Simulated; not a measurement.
Run report: CdF2, single-point calculation

System: CdF2 (I4mm, 3 atoms in the cell).
Method: DFT r2SCAN, scalar-relativistic, plane waves, PAW, no spin polarisation.

The structure derives from an entry of the Crystallography Open Database. It belongs to a series of runs on one base structure; here: all Cd atoms moved +0.013 Å, as atom 1 along Cartesian [0 1 0]. Figures and captions count atoms from 1; the log counts them from 0 in places.

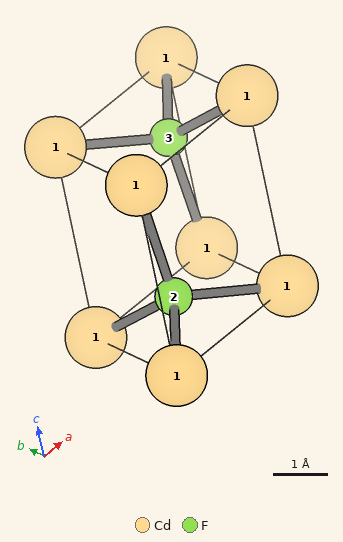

Fig. 1: The input geometry (ball-and-stick view of the cell of the calculation, seen slightly off an axis; atoms are numbered from 1 in the order of the input). An atom can appear more than once, as a periodic image.

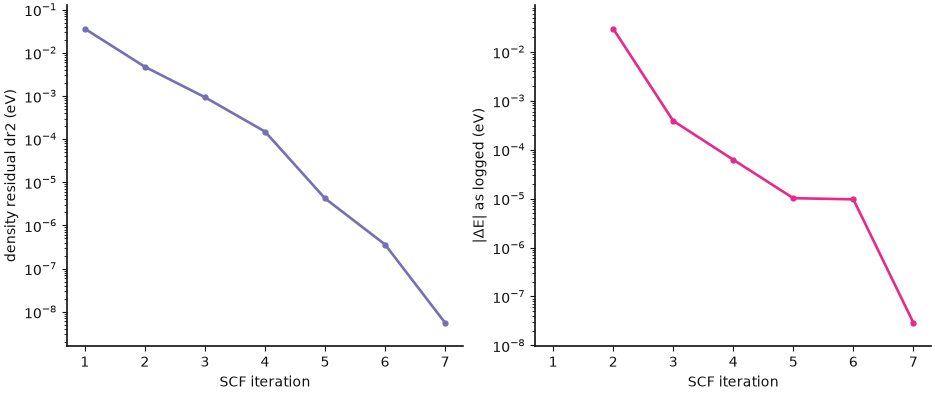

Fig. 2: Convergence of the self-consistent field: density residual dr2 and size of the energy change against the SCF iteration. The residual falls at every step.

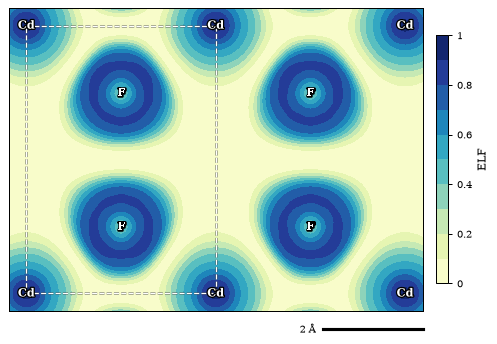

Fig. 3: ELF on the (100) plane of the conventional cell. Cd–F (2.33 Å): the ELF is about 0.05 at the midpoint (a largely ionic contact). The strong features right at Cd lie inside the PAW spheres (semicore, d or f shells) and say nothing about bonding. Core electrons are frozen (PAW), so the fields are smoothed inside the atomic spheres.

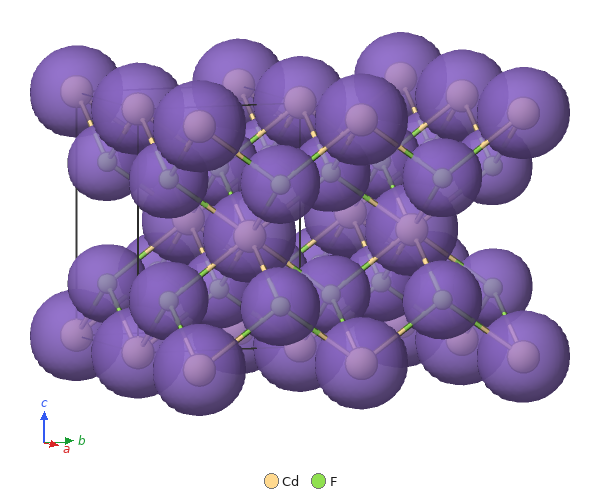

Fig. 4: Isosurface of the valence electron density at 0.5 e/Å³ (purple), seen slightly off an axis. Sticks mark near contacts. The outline is the cell set on symmetry axes. At this value the density breaks into separate islands; it holds about 85 % of the electrons treated as valence (semicore included). It is pinched off along the Cd–F (2.33 Å) contacts. On the grid the lowest density along these lines, outside the cores, is 0.3 e/Å³ (Cd–F, 2.33 Å).

The input and output of the run follow.

Input
```yaml
crystal:
  lattice:
    - [0.0, 2.694, 2.694]
    - [2.694, 0.0, 2.694]
    - [2.694, 2.694, 0.0]
  atoms:
    - { symbol: Cd, position: [0.0023199703, -0.0023199703, 0.0023199703] }
    - { symbol: F, position: [0.25, 0.25, 0.25] }
    - { symbol: F, position: [0.75, 0.75, 0.75] }
basis:
  ecutwfc: 500
kpoints:
  mp_grid: { grid: [8, 8, 8] }
hamiltonian:
  xc: r2scan
scf:
  occupations: { method: gaussian, width: 0.05 }
output:
  forces: true
  stress: true
  eigenvalues: true
  write_density: true
  write_potential: true
  elf: true
  volumetric_format: npy
```

Launched with:
```bash
dft run input.yaml --threads 1 --pin off --max-ram 2560MiB --backend cpu --events-out ev --progress --plain --runs-dir out
```

The program's output
```
Engine: dft, x86_64-unknown-linux-gnu
Pseudopotentials: kind: paw
Pseudopotential: Cd, paw, valence charge 20, recommended cutoff 500 eV (meta_gga), Cd.paw
Pseudopotential: F, paw, valence charge 7, recommended cutoff 500 eV (meta_gga), F.paw
Functional definition: r2SCAN
  parameter k0 = 0.174
  parameter k1 = 0.065
  parameter a1 = 4.9479
  exchange = r2scan_x(k0 = k0, k1 = k1, a1 = a1)
  correlation = r2scan_c
Crystal: 3 atoms, lattice volume = 39.104 Å³
Basis set: ecut = 500 eV, 965 PW (Γ), exchange–correlation on 120×120×120 points (64 copies of the dense FFT grid, shifted against one another)
Bands: 21, of which v1, the nominal top of the filled ones, is band 17 counted from 1 (16 counted from 0)
Symmetry: 8 space group operations
Space group: I4mm (ITA 107), of the structure as read, at distance tolerance 3.4e-5 Å
k-points: 59 of 512 (time reversal used)
Non-local potential: Cd, projectors of the file, l = 0: 3, l = 1: 2, l = 2: 2, l = 3: 1
Non-local potential: F, projectors of the file, l = 0: 2, l = 1: 2, l = 2: 1
PAW form: soft (Blöchl's): semilocal exchange-correlation on the pseudo side does not see the compensation charge
PAW frozen core: Cd, regenerated for the run's functional (the file was generated under x = pbe(κ = 0.804, μ = 0.2195149727645171), c = pbe(β = 0.06672455060314922))
PAW frozen core: F, regenerated for the run's functional (the file was generated under x = pbe(κ = 0.804, μ = 0.2195149727645171), c = pbe(β = 0.06672455060314922))
PAW one-centre angular grid: Cd, 590 points (default); XC on 160 Gauss nodes
PAW one-centre angular grid: F, 302 points (default); XC on 160 Gauss nodes
Initial density: superposition of atomic densities (neutral atoms: chi_scale 0, normalization atom), corrected by the library's trained network
Initial wavefunctions: pseudopotential atomic-orbital guess
Functional: x = r2scan, c = r2scan; τ floored in thin density (d = 2e-4 eV/Å³)
SCF iter   1: F=—  HF=-9889.348400 eV  |F-HF|=—  |Δ(HF+E_count)|=         —  Δρ=1.09e-2  dr2=3.62e-2  dr2_τ=7.62e-2  ethr=1.77e-3  ⟨swp⟩=5.8  Hψ=5108  notcnv=0
preconditioner: auto → none  [insulator: Δε(μ)=3.940 eV  Ē_g=17.720 eV  σ=0.050 eV  W_gap=1.00  n_scr=14 (ndim 8)  ℏωp=30.3 eV  f_vac=0.142  D(μ)=0.00/eV (n_scr^D=0)  ε∞_Penn≈3.9]
SCF iter   2: F=—  HF=-9889.378019 eV  |F-HF|=—  |Δ(HF+E_count)|=   2.96e-2  Δρ=6.29e-3  dr2=4.75e-3  dr2_τ=1.68e-3  ethr=1.06e-4  ⟨swp⟩=2.0  Hψ=2714  notcnv=0
SCF iter   3: F=—  HF=-9889.377632 eV  |F-HF|=—  |Δ(HF+E_count)|=   3.88e-4  Δρ=2.38e-3  dr2=9.37e-4  dr2_τ=2.48e-4  ethr=1.40e-5  ⟨swp⟩=2.0  Hψ=2138  notcnv=0
SCF iter   4: F=—  HF=-9889.377694 eV  |F-HF|=—  |Δ(HF+E_count)|=   6.23e-5  Δρ=8.75e-4  dr2=1.50e-4  dr2_τ=1.92e-5  ethr=2.76e-6  ⟨swp⟩=2.1  Hψ=1850  notcnv=0
SCF iter   5: F=—  HF=-9889.377684 eV  |F-HF|=—  |Δ(HF+E_count)|=   1.02e-5  Δρ=1.47e-4  dr2=4.24e-6  dr2_τ=9.33e-7  ethr=4.41e-7  ⟨swp⟩=2.8  Hψ=2290  notcnv=0
SCF iter   6: F=—  HF=-9889.377674 eV  |F-HF|=—  |Δ(HF+E_count)|=   9.67e-6  Δρ=3.50e-5  dr2=3.62e-7  dr2_τ=2.86e-8  ethr=1.25e-8  ⟨swp⟩=2.6  Hψ=2126  notcnv=0
SCF iter   7: F=-9889.377674 eV  HF=-9889.377674 eV  |F-HF|=2.30e-9  |Δ(HF+E_count)|=   2.90e-8  Δρ=4.46e-6  dr2=5.55e-9  dr2_τ=5.08e-10  ethr=2.94e-10  ⟨swp⟩=8.3  Hψ=7547  notcnv=0
SCF 1 converged in 7 iterations: F = -9889.377674 eV  dr2 = 5.55e-9
  greatest PAW one-centre occupation: 1.003 electrons in one spin orbital (limit 2), on the Cd atom at site 0 (counted from 0), in its partial waves of l = 1
SCF converged after 7 iterations
Free energy (F): -9889.377674 eV
Harris-Foulkes:  -9889.377674 eV  (|F-HF|=2.30e-9)
Internal energy: -9889.377674 eV  (E = F + TS)
E sigma→0 (E₀):  -9889.377674 eV
Fermi energy:    7.774973 eV
--- Per-component energies (eV) ---
  E_band       = -519.597567
  E_kinetic    = 922.481021
  E_local      = -4241.608468  (includes V_loc(G=0)·N_el)
  E_nonlocal   = 184.174508
  E_hartree    = 1881.984599
  E_xc         = -326.087979
  E_vxc        = -476.250696  (∫ρ·V_xc dr)
  E_paw        = -4515.873168  (= ΣΔE_a)
  E_vpaw       = -705.969997  (= ΣTr[D̂ρ^β])
  E_aug_tail   = 0.002260  (compensation charges beyond the density's cutoff)
  E_vtau       = 33.608021  (kinetic-family band-sum trace: ∫τ·v_τ [+ j·A + Jᵃ·Aᵃ] dr)
  E_ewald      = -3793.822894
  E_core_change = -0.627554  (= ΣΔE_core)
  E_smearing   = -0.000000  (= −TS)
  E_closure    = -0.000000  (closes the sum)
  Σ components = -9889.377674   (vs F -9889.377674, Δ=0.00e0)
--- Forces (eV/Å), atoms counted from 1 ---
  atom   1  Cd     0.00000000    -0.06584877     0.00000000
  atom   2  F     -0.00000000     0.03289685    -0.00000000
  atom   3  F      0.00000000     0.03289685     0.00000000
  max |Σ_I F_I| component: 5.51e-5 eV/Å
--- Stress (GPa, compression-positive) ---
        0.042270      -0.000000       0.000000
       -0.000000       0.035790       0.000000
        0.000000       0.000000       0.042270
  P = ⅓ Tr σ = 0.0401 GPa (0.401 kbar)
--- Band table (eV; the first three rows and the last of 59) ---
  k-point 0: bands = ["-95.0526", "-55.2564", "-55.2563", "-55.2563", "-16.0485", "-14.9906", "0.2367", "0.2367", "0.2370", "1.4501", "1.4505", "4.8875", "4.8875", "4.8881", "5.3649", "5.3649", "5.3651", "9.6717", "19.5160", "19.5165", "19.5165"]
  k-point 1: bands = ["-95.0526", "-55.2567", "-55.2564", "-55.2564", "-16.0011", "-15.0329", "0.2957", "0.2960", "0.4038", "1.4320", "1.4324", "4.4435", "4.7842", "4.7846", "5.2659", "5.3766", "5.3774", "10.2299", "18.6874", "19.7618", "19.7618"]
  k-point 2: bands = ["-95.0526", "-55.2576", "-55.2566", "-55.2565", "-15.8722", "-15.1475", "0.4326", "0.4327", "0.8513", "1.4168", "1.4171", "3.7430", "4.5055", "4.5056", "4.7620", "5.4132", "5.4136", "11.5338", "17.4040", "20.4051", "20.4051"]
  k-point 58: bands = ["-95.0525", "-55.2589", "-55.2573", "-55.2573", "-15.6042", "-15.3469", "0.4780", "1.1979", "1.1979", "1.5590", "1.7462", "2.8243", "2.9174", "2.9174", "5.3546", "5.7850", "5.7850", "14.7983", "16.4671", "18.0942", "21.1899"]
```

Results in brief

| quantity | value |
| --- | --- |
| outcome | converged |
| space group (tolerance 0.01 Å) | I4mm (107) |
| electrons treated | 34 |
| free energy | −9889.3777 eV |
| Fermi energy | 7.775 eV |
| gap on the k-point mesh | 3.79 eV |
| pressure | 0.04 GPa |
| largest force (length of the vector) | 0.066 eV/Å |
| hardware | 1 thread of Oxide Virtual Turin-like (Zen 5), 32 GiB of memory available, shared host |
| wall time | 5.5 s |
| peak memory | 0.51 GiB |
